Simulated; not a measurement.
AlN

```
Al N
1.0
     3.34120    0.00000    0.00000
    -1.67060    2.89356    0.00000
     0.00000    0.00000    3.93420
Al N
2 2
Cartesian
  0.0000 1.9291 2.9506
  1.6706 0.9645 0.9836
  0.0000 1.9291 0.9836
  1.6706 0.9645 2.9506
```

Space group P6₃/mmc; a structure from a database of computed crystals, not necessarily the ambient phase; computed pressure about 6 GPa in this cell.

Computed with an electronic-structure code, DFT PBEsol, scalar-relativistic, plane waves, PAW.

In a PAW calculation such maps are meaningful between the atoms, not at the nuclei.

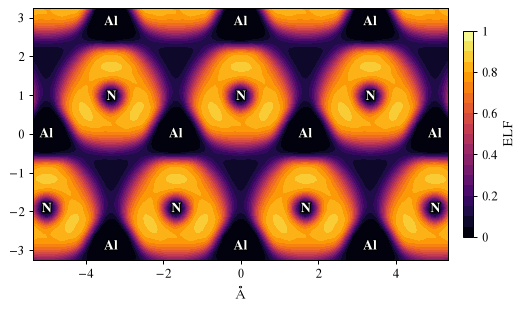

Figure 1. Electron localisation function on the (001) plane of the conventional cell.

### Describe what can be read from this map.

The section cuts through Al and N sites. Al–N (1.93 Å): the ELF peaks at about 0.85 in the valence shell of N, 0.7 Å from its nucleus, and is about 0.85 at the midpoint.

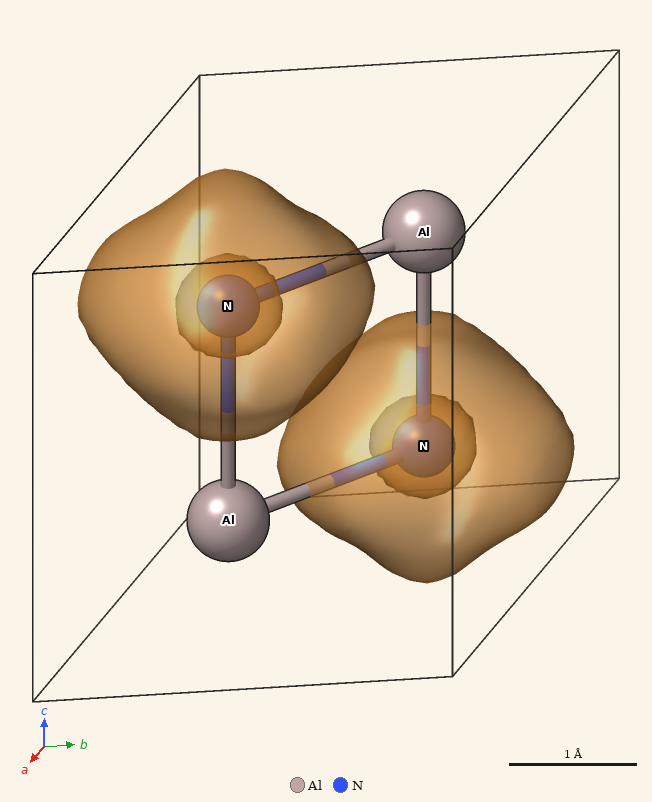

Figure 2. Isosurface of the ELF at 0.65 (orange), seen at an oblique angle. Only the valence region is drawn (cores and ρ < 0.01 e/Å³ removed). Sticks mark near contacts.

### Identify the bonds, lone pairs and shells in this picture.

The surface consists of two regions on N in which the atom's valence shell and bonds are merged, counted in one cell of 4 atoms. Regions shared between cells count once.

### Metal or insulator at this level of theory?

It is gapped, with a Kohn–Sham gap of 3.7 eV on the k-point mesh, an upper bound to the gap of this method.

The PBEsol single point behind this (4 atoms in its input) took 0.73 s (wall time) on one thread of AMD EPYC 9R45 (Zen 5), with a peak memory of 0.37 GiB. Launch command: `dft run input.yaml --threads 1 --pin off --max-ram 2048MiB --backend cpu --events-out ev --progress --plain --runs-dir out`. The host was shared, so the time is rough. The program was a development build.
